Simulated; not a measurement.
**CMo (triplet): the potential curve near its minimum**

Aim: the potential curve near its minimum, for CMo (triplet), with the cost of each level. Spin multiplicity 3.

Method: the levels named in each step.

**What was measured.**

From Liu, Meijer, Perez-Rios, Phys. Chem. Chem. Phys. 22 (2020) 24191, for the gas of CMo: dipole moment 6.07 D.

The results are compared with them further down.

**1. The structure to begin with**

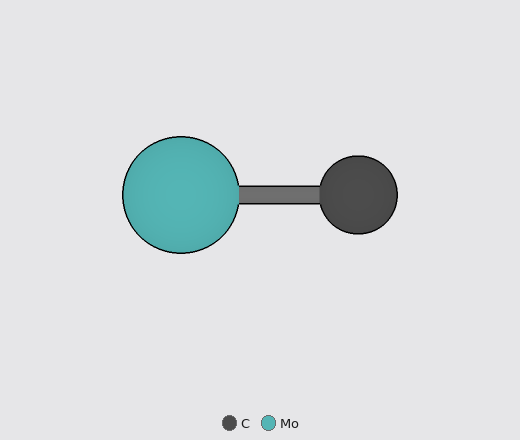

Start, viewed from a chosen angle; carbon dark grey, molybdenum teal.

Structure file:

```xyz
2

C     0.0000    0.0000    0.0000
Mo    0.0000    0.0000    1.8658
```

**2. A rough first relaxation, PBE-D4/def2-SVP**

input.yaml

```yaml
crystal:
  periodic: [false, false, false]
  atoms:
    - { symbol: C, position_ang: [0.0, 0.0, 0.0] }
    - { symbol: Mo, position_ang: [0.0, 0.0, 1.8658] }
magnetization:
  spin_polarized: true
  initial_magnetization: 2
basis:
  gaussian: { orbitals: def2-SVP }
hamiltonian:
  xc: pbe
  dispersion: d4
relax:
  f_tol: 0.03
  max_steps: 200
```

The run is started by

```bash
$ dft run input.yaml --threads 2 --pin off --max-ram 5120MiB --backend cpu --events-out ev --progress --plain --runs-dir out
```

Log (excerpt; [...] marks lines left out):

```text
Warning: RAYON_NUM_THREADS=2 ignored (pool sized by the plan → 2); use --threads N
[...]
Functional definition: PBE
[...]
461 factors; their error is unknown
[...]
mean field -2885.32534845 eV, -106.0337508118 hartree, gradient 3.6e-6 eV, S^2 2.598841; 15 other end points of the search recorded, 0 dependent functions left out
[...]
reference -2885.32538903 eV, -106.0337523032 hartree; 11, 9 occupied and 34, 36 virtual orbitals, 461 factors
relax step   1: F+E_penalty+E_count = -2885.37193610 eV  Δ(F+E_penalty+E_count) = +0.000e0 eV  max|allowed force component| = 5.058e0 eV/Å  Δτ_max = 0.0000 Å  (687 SCF iters, accepted)
[...]
relax step   4: F+E_penalty+E_count = -2885.93842844 eV  Δ(F+E_penalty+E_count) = -4.304e-3 eV  max|allowed force component| = 4.729e-2 eV/Å  Δτ_max = 0.0064 Å  (53 SCF iters, accepted)
[...]
relax step   5: F+E_penalty+E_count = -2885.93845343 eV  Δ(F+E_penalty+E_count) = -2.499e-5 eV  max|allowed force component| = 3.057e-3 eV/Å  Δτ_max = 0.0005 Å  (46 SCF iters, accepted)
461 factors; their error is unknown
[...]
mean field -2885.89073452 eV, -106.0545283665 hartree, gradient 8.8e-6 eV, S^2 2.290986; 8 other end points of the search recorded, 0 dependent functions left out
[...]
reference -2885.89077591 eV, -106.0545298876 hartree; 11, 9 occupied and 34, 36 virtual orbitals, 461 factors
Total energy: -2885.93849482 eV, -106.0562835253 hartree
Atom 0 at     0.000000    -0.000000     0.093802 Å, force     0.000000     0.000000    -0.003057 eV/Å
Atom 1 at    -0.000000     0.000000     1.771998 Å, force    -0.000000    -0.000000     0.003057 eV/Å
Dipole moment:     0.000000     0.000000     1.071768 e Å
```

Wall time 60 s (2 threads of Intel Xeon at 2.50GHz (Skylake/Cascade Lake), shared host); peak memory 0.13 GiB.

The steps of the relaxation:

| step | E - E(step 1) (eV) | largest force component (eV/Å) |
| --- | --- | --- |
| 1 | 0.0000 | 5.0576 |
| 2 | -0.5332 | 1.6055 |
| 3 | -0.5622 | 0.6347 |
| 4 | -0.5665 | 0.0473 |
| 5 | -0.5665 | 0.0031 |

Step 1 is the start.

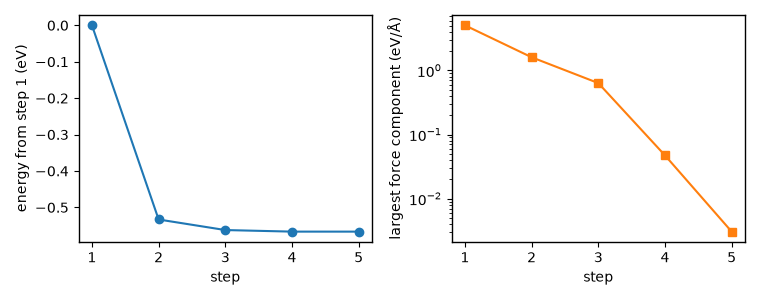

Energy and largest force along the relaxation.

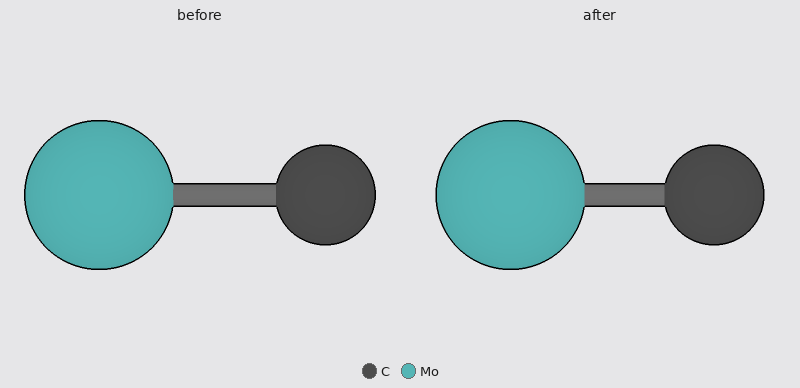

The structure before (left) and after (right) the relaxation, drawn at the same scale.

Before: Bond lengths: C1–Mo2 1.866 Å.

After: Bond lengths: C1–Mo2 1.678 Å.

**3. Relaxation, PBE0-D4/def2-TZVPP**

input.yaml

```yaml
crystal:
  periodic: [false, false, false]
  atoms:
    - { symbol: C, position_ang: [0.0, 0.0, 0.09380176] }
    - { symbol: Mo, position_ang: [0.0, 0.0, 1.77199824] }
magnetization:
  spin_polarized: true
  initial_magnetization: 2
basis:
  gaussian: { orbitals: def2-TZVPP }
hamiltonian:
  xc: pbe0
  dispersion: d4
relax:
  f_tol: 0.002
  max_steps: 150
```

The run is started by

```bash
$ dft run input.yaml --threads 2 --pin off --max-ram 5120MiB --backend cpu --events-out ev --progress --plain --runs-dir out
```

Log (excerpt; [...] marks lines left out):

```text
Warning: RAYON_NUM_THREADS=2 ignored (pool sized by the plan → 2); use --threads N
[...]
Functional definition: PBE0
[...]
549 factors; their error is unknown
[...]
mean field -2886.52636289 eV, -106.0778872782 hartree, gradient 1.0e-5 eV, S^2 2.372777; 3 other end points of the search recorded, 0 dependent functions left out
[...]
reference -2886.52639768 eV, -106.0778885567 hartree; 11, 9 occupied and 76, 78 virtual orbitals, 549 factors
[...]
reference -2886.54231029 eV, -106.0784733345 hartree; 11, 9 occupied and 76, 78 virtual orbitals, 549 factors
Total energy: -2886.58209079 eV, -106.0799352410 hartree
Atom 0 at     0.000000     0.000000     0.107665 Å, force    -0.000000     0.000000     0.000003 eV/Å
Atom 1 at    -0.000000    -0.000000     1.758135 Å, force     0.000000    -0.000000    -0.000003 eV/Å
Dipole moment:     0.000000     0.000000     1.162187 e Å
```

It took 44 s on 2 threads of Intel Xeon at 2.50GHz (Skylake/Cascade Lake), shared host; peak memory 0.16 GiB.

The steps of the relaxation:

```
step  E - E(step 1) (eV)  largest force component (eV/Å)
   1              0.0000                          1.1273
   2             -0.0135                          0.4625
   3             -0.0161                          0.0275
   4             -0.0161                          0.0056
   5             -0.0161                          0.0000
```

Step 1 is the start.

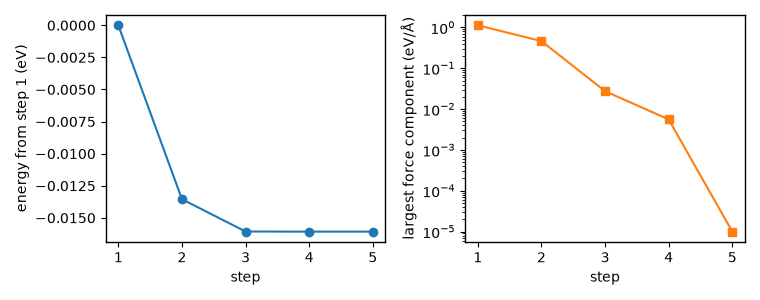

Energy and largest force along the relaxation.

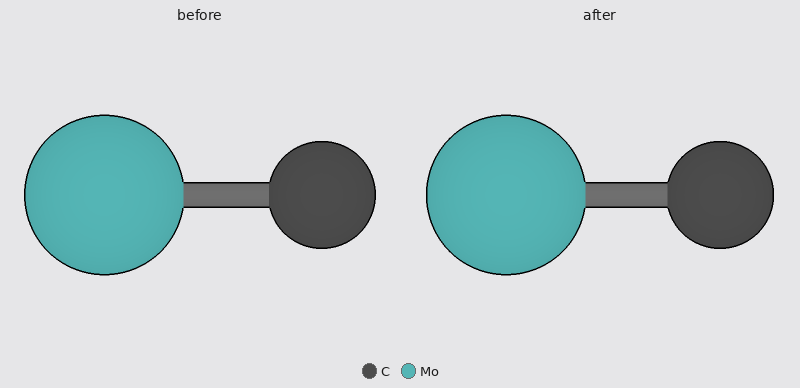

The structure before (left) and after (right) the relaxation, drawn at the same scale. The change is too small to see at this scale.

Before: Bond lengths: C1–Mo2 1.678 Å.

After: Bond lengths: C1–Mo2 1.650 Å.

**4. Bond length 1.4524 Å, PBE0-D4/def2-QZVPP**

input.yaml

```yaml
crystal:
  periodic: [false, false, false]
  atoms:
    - { symbol: C, position_ang: [0.0, 0.0, 0.0] }
    - { symbol: Mo, position_ang: [0.0, 0.0, 1.4524] }
magnetization:
  spin_polarized: true
  initial_magnetization: 2
basis:
  gaussian: { orbitals: def2-QZVPP.json }
hamiltonian:
  xc: pbe0
  dispersion: d4
```

The run is started by

```bash
$ dft run input.yaml --threads 2 --pin off --max-ram 5120MiB --backend cpu --events-out ev --progress --plain --runs-dir out
```

Log (excerpt; [...] marks lines left out):

```text
Warning: RAYON_NUM_THREADS=2 ignored (pool sized by the plan → 2); use --threads N
[...]
[... 1 set-up line as earlier in the session ...]
[...]
613 factors; their error is unknown
[...]
mean field -2885.43979668 eV, -106.0379567067 hartree, gradient 1.2e-5 eV, S^2 2.102766; 1 other end points of the search recorded, 0 dependent functions left out
reference -2885.43982697 eV, -106.0379578197 hartree; 11, 9 occupied and 127, 129 virtual orbitals, 613 factors
Total energy: -2885.48095471 eV, -106.0394692364 hartree
```

Wall time 14 s (2 threads of Intel Xeon at 2.50GHz (Skylake/Cascade Lake), shared host); peak memory 0.23 GiB.

**5. Bond length 1.5184 Å, PBE0-D4/def2-QZVPP**

input.yaml, as its differences from that of step 4:

```diff
@@ -4,3 +4,3 @@
     - { symbol: C, position_ang: [0.0, 0.0, 0.0] }
-    - { symbol: Mo, position_ang: [0.0, 0.0, 1.4524] }
+    - { symbol: Mo, position_ang: [0.0, 0.0, 1.5184] }
 magnetization:
```

The run is started by

```bash
$ dft run input.yaml --threads 2 --pin off --max-ram 5120MiB --backend cpu --events-out ev --progress --plain --runs-dir out
```

Log (excerpt; [...] marks lines left out):

```text
Warning: RAYON_NUM_THREADS=2 ignored (pool sized by the plan → 2); use --threads N
[...]
[... 1 set-up line as earlier in the session ...]
[...]
613 factors; their error is unknown
[...]
mean field -2886.18549859 eV, -106.0653607462 hartree, gradient 1.8e-5 eV, S^2 2.149123; 1 other end points of the search recorded, 0 dependent functions left out
reference -2886.18552967 eV, -106.0653618886 hartree; 11, 9 occupied and 127, 129 virtual orbitals, 613 factors
Total energy: -2886.22616499 eV, -106.0668552088 hartree
```

It took 13 s on 2 threads of Intel Xeon at 2.50GHz (Skylake/Cascade Lake), shared host; peak memory 0.23 GiB.

**6. Bond length 1.5762 Å, PBE0-D4/def2-QZVPP**

input.yaml, as its differences from that of step 5:

```diff
@@ -4,3 +4,3 @@
     - { symbol: C, position_ang: [0.0, 0.0, 0.0] }
-    - { symbol: Mo, position_ang: [0.0, 0.0, 1.5184] }
+    - { symbol: Mo, position_ang: [0.0, 0.0, 1.5762] }
 magnetization:
```

The run is started by

```bash
$ dft run input.yaml --threads 2 --pin off --max-ram 5120MiB --backend cpu --events-out ev --progress --plain --runs-dir out
```

Log (excerpt; [...] marks lines left out):

```text
Warning: RAYON_NUM_THREADS=2 ignored (pool sized by the plan → 2); use --threads N
[...]
[... 1 set-up line as earlier in the session ...]
[...]
613 factors; their error is unknown
[...]
mean field -2886.52991999 eV, -106.0780179992 hartree, gradient 9.8e-6 eV, S^2 2.206691; 3 other end points of the search recorded, 0 dependent functions left out
reference -2886.52995174 eV, -106.0780191660 hartree; 11, 9 occupied and 127, 129 virtual orbitals, 613 factors
Total energy: -2886.57019314 eV, -106.0794980102 hartree
```

It took 14 s on 2 threads of Intel Xeon at 2.50GHz (Skylake/Cascade Lake), shared host; peak memory 0.23 GiB.

**7. Bond length 1.6175 Å, PBE0-D4/def2-QZVPP**

input.yaml, as its differences from that of step 6:

```diff
@@ -4,3 +4,3 @@
     - { symbol: C, position_ang: [0.0, 0.0, 0.0] }
-    - { symbol: Mo, position_ang: [0.0, 0.0, 1.5762] }
+    - { symbol: Mo, position_ang: [0.0, 0.0, 1.6175] }
 magnetization:
```

The run is started by

```bash
$ dft run input.yaml --threads 2 --pin off --max-ram 5120MiB --backend cpu --events-out ev --progress --plain --runs-dir out
```

Log (excerpt; [...] marks lines left out):

```text
Warning: RAYON_NUM_THREADS=2 ignored (pool sized by the plan → 2); use --threads N
[...]
[... 1 set-up line as earlier in the session ...]
[...]
613 factors; their error is unknown
[...]
mean field -2886.63999969 eV, -106.0820633538 hartree, gradient 7.7e-6 eV, S^2 2.260913; 3 other end points of the search recorded, 0 dependent functions left out
reference -2886.64003185 eV, -106.0820645355 hartree; 11, 9 occupied and 127, 129 virtual orbitals, 613 factors
Total energy: -2886.68001102 eV, -106.0835337429 hartree
```

Run time: 14 s. Hardware: 2 threads of Intel Xeon at 2.50GHz (Skylake/Cascade Lake), shared host; peak memory 0.23 GiB.

**8. Bond length 1.6505 Å, PBE0-D4/def2-QZVPP**

input.yaml, as its differences from that of step 7:

```diff
@@ -4,3 +4,3 @@
     - { symbol: C, position_ang: [0.0, 0.0, 0.0] }
-    - { symbol: Mo, position_ang: [0.0, 0.0, 1.6175] }
+    - { symbol: Mo, position_ang: [0.0, 0.0, 1.6505] }
 magnetization:
```

The run is started by

```bash
$ dft run input.yaml --threads 2 --pin off --max-ram 5120MiB --backend cpu --events-out ev --progress --plain --runs-dir out
```

Log (excerpt; [...] marks lines left out):

```text
Warning: RAYON_NUM_THREADS=2 ignored (pool sized by the plan → 2); use --threads N
[...]
[... 1 set-up line as earlier in the session ...]
[...]
613 factors; their error is unknown
[...]
mean field -2886.66277941 eV, -106.0829004929 hartree, gradient 1.1e-5 eV, S^2 2.314694; 3 other end points of the search recorded, 0 dependent functions left out
reference -2886.66281182 eV, -106.0829016842 hartree; 11, 9 occupied and 127, 129 virtual orbitals, 613 factors
Total energy: -2886.70259214 eV, -106.0843635840 hartree
```

Run time: 14 s. Hardware: 2 threads of Intel Xeon at 2.50GHz (Skylake/Cascade Lake), shared host; peak memory 0.23 GiB.

**9. Bond length 1.6917 Å, PBE0-D4/def2-QZVPP**

input.yaml, as its differences from that of step 8:

```diff
@@ -4,3 +4,3 @@
     - { symbol: C, position_ang: [0.0, 0.0, 0.0] }
-    - { symbol: Mo, position_ang: [0.0, 0.0, 1.6505] }
+    - { symbol: Mo, position_ang: [0.0, 0.0, 1.6917] }
 magnetization:
```

The run is started by

```bash
$ dft run input.yaml --threads 2 --pin off --max-ram 5120MiB --backend cpu --events-out ev --progress --plain --runs-dir out
```

Log (excerpt; [...] marks lines left out):

```text
Warning: RAYON_NUM_THREADS=2 ignored (pool sized by the plan → 2); use --threads N
[...]
[... 1 set-up line as earlier in the session ...]
[...]
613 factors; their error is unknown
[...]
mean field -2886.62560632 eV, -106.0815344071 hartree, gradient 1.7e-5 eV, S^2 2.399423; 3 other end points of the search recorded, 0 dependent functions left out
reference -2886.62563896 eV, -106.0815356067 hartree; 11, 9 occupied and 127, 129 virtual orbitals, 613 factors
Total energy: -2886.66518368 eV, -106.0829888483 hartree
```

Wall time 16 s (2 threads of Intel Xeon at 2.50GHz (Skylake/Cascade Lake), shared host); peak memory 0.25 GiB.

**10. Bond length 1.7412 Å, PBE0-D4/def2-QZVPP**

input.yaml, as its differences from that of step 9:

```diff
@@ -4,3 +4,3 @@
     - { symbol: C, position_ang: [0.0, 0.0, 0.0] }
-    - { symbol: Mo, position_ang: [0.0, 0.0, 1.6917] }
+    - { symbol: Mo, position_ang: [0.0, 0.0, 1.7412] }
 magnetization:
```

The run is started by

```bash
$ dft run input.yaml --threads 2 --pin off --max-ram 5120MiB --backend cpu --events-out ev --progress --plain --runs-dir out
```

Log (excerpt; [...] marks lines left out):

```text
Warning: RAYON_NUM_THREADS=2 ignored (pool sized by the plan → 2); use --threads N
[...]
[... 1 set-up line as earlier in the session ...]
[...]
613 factors; their error is unknown
[...]
mean field -2886.50700323 eV, -106.0771758239 hartree, gradient 1.2e-5 eV, S^2 2.537141; 10 other end points of the search recorded, 0 dependent functions left out
reference -2886.50703597 eV, -106.0771770271 hartree; 11, 9 occupied and 127, 129 virtual orbitals, 613 factors
Total energy: -2886.54631572 eV, -106.0786205314 hartree
```

It took 47 s on 2 threads of Intel Xeon at 2.50GHz (Skylake/Cascade Lake), shared host; peak memory 0.26 GiB.

**11. Bond length 1.799 Å, PBE0-D4/def2-QZVPP**

input.yaml, as its differences from that of step 10:

```diff
@@ -4,3 +4,3 @@
     - { symbol: C, position_ang: [0.0, 0.0, 0.0] }
-    - { symbol: Mo, position_ang: [0.0, 0.0, 1.7412] }
+    - { symbol: Mo, position_ang: [0.0, 0.0, 1.799] }
 magnetization:
```

The run is started by

```bash
$ dft run input.yaml --threads 2 --pin off --max-ram 5120MiB --backend cpu --events-out ev --progress --plain --runs-dir out
```

Log (excerpt; [...] marks lines left out):

```text
Warning: RAYON_NUM_THREADS=2 ignored (pool sized by the plan → 2); use --threads N
[...]
[... 1 set-up line as earlier in the session ...]
[...]
613 factors; their error is unknown
[...]
mean field -2886.30068675 eV, -106.0695938333 hartree, gradient 2.3e-5 eV, S^2 2.762393; 13 other end points of the search recorded, 0 dependent functions left out
reference -2886.30071938 eV, -106.0695950325 hartree; 11, 9 occupied and 127, 129 virtual orbitals, 613 factors
Total energy: -2886.33971553 eV, -106.0710281144 hartree
```

Run time: 64 s. Hardware: 2 threads of Intel Xeon at 2.50GHz (Skylake/Cascade Lake), shared host; peak memory 0.3 GiB.

**12. Bond length 1.8815 Å, PBE0-D4/def2-QZVPP**

input.yaml, as its differences from that of step 11:

```diff
@@ -4,3 +4,3 @@
     - { symbol: C, position_ang: [0.0, 0.0, 0.0] }
-    - { symbol: Mo, position_ang: [0.0, 0.0, 1.799] }
+    - { symbol: Mo, position_ang: [0.0, 0.0, 1.8815] }
 magnetization:
```

The run is started by

```bash
$ dft run input.yaml --threads 2 --pin off --max-ram 5120MiB --backend cpu --events-out ev --progress --plain --runs-dir out
```

Log (excerpt; [...] marks lines left out):

```text
Warning: RAYON_NUM_THREADS=2 ignored (pool sized by the plan → 2); use --threads N
[...]
[... 1 set-up line as earlier in the session ...]
[...]
613 factors; their error is unknown
[...]
mean field -2885.94801735 eV, -106.0566334719 hartree, gradient 1.5e-5 eV, S^2 3.176298; 11 other end points of the search recorded, 0 dependent functions left out
reference -2885.94804970 eV, -106.0566346606 hartree; 11, 9 occupied and 127, 129 virtual orbitals, 613 factors
Total energy: -2885.98669913 eV, -106.0580550010 hartree
```

It took 58 s on 2 threads of Intel Xeon at 2.50GHz (Skylake/Cascade Lake), shared host; peak memory 0.33 GiB.

(Part 1 of 3 ends here.)
